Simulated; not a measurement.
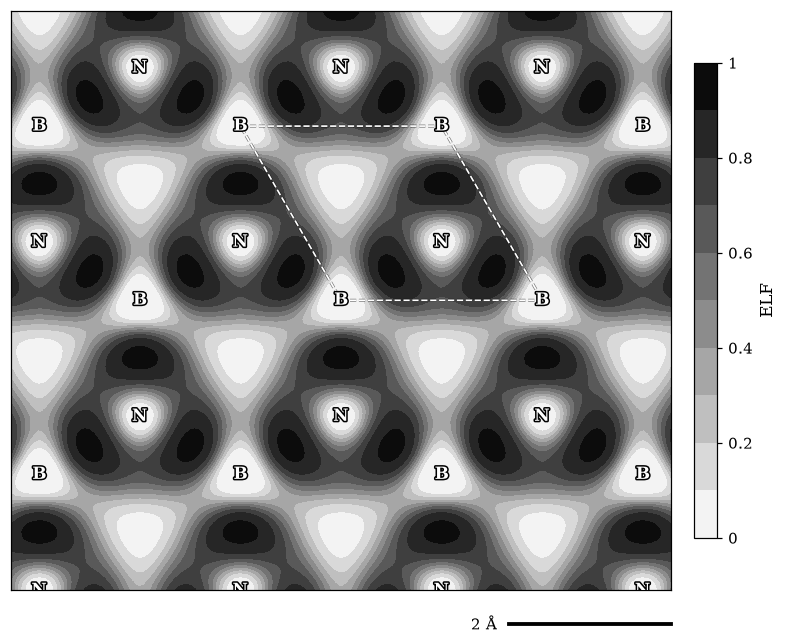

The picture shows: BN. ELF on the (001) plane of the conventional cell.

Space group R3m; a structure from a database of computed crystals, not necessarily the ambient phase; computed pressure about 2 GPa in this cell; PAW files of the earlier set (soft_1).

The calculation used DFT LDA+D3(BJ), scalar-relativistic, plane waves, PAW.

In a PAW calculation such maps are meaningful between the atoms, not at the nuclei.

```xyz
6
Lattice="-1.2409 2.1493 0.0000 2.4818 0.0000 0.0000 0.0000 0.0000 -8.3406" Properties=species:S:1:pos:R:3 pbc="T T T"
B     1.2409    0.7164   -5.5601
B     0.0000    1.4329   -2.7799
B     0.0000    0.0000   -8.3403
N     0.0000    0.0000   -5.5682
N     1.2409    0.7164   -2.7880
N     0.0000    1.4329   -0.0078
```

### What do the fields say about this system?

- Atoms in the plane: B and N.
- B–N (1.43 Å): the ELF peaks at about 0.95 between the atoms (a polar covalent bond).

### Does the calculation make it a metal, or give it a gap?

It is gapped, with a Kohn–Sham gap of 3.5 eV on the k-point mesh, an upper bound to the gap of this method.

Run time: the LDA+D3(BJ) single point behind this (2 atoms in its input) needed 5.1 s of wall time on one thread of AMD EPYC 7R43 (Zen 3), with a peak memory of 0.36 GiB. Command: `dft run input.yaml --threads 1 --pin off --max-ram 2048MiB --backend cpu --events-out ev --progress --plain --runs-dir out`. The host was shared, and the program was a development build.
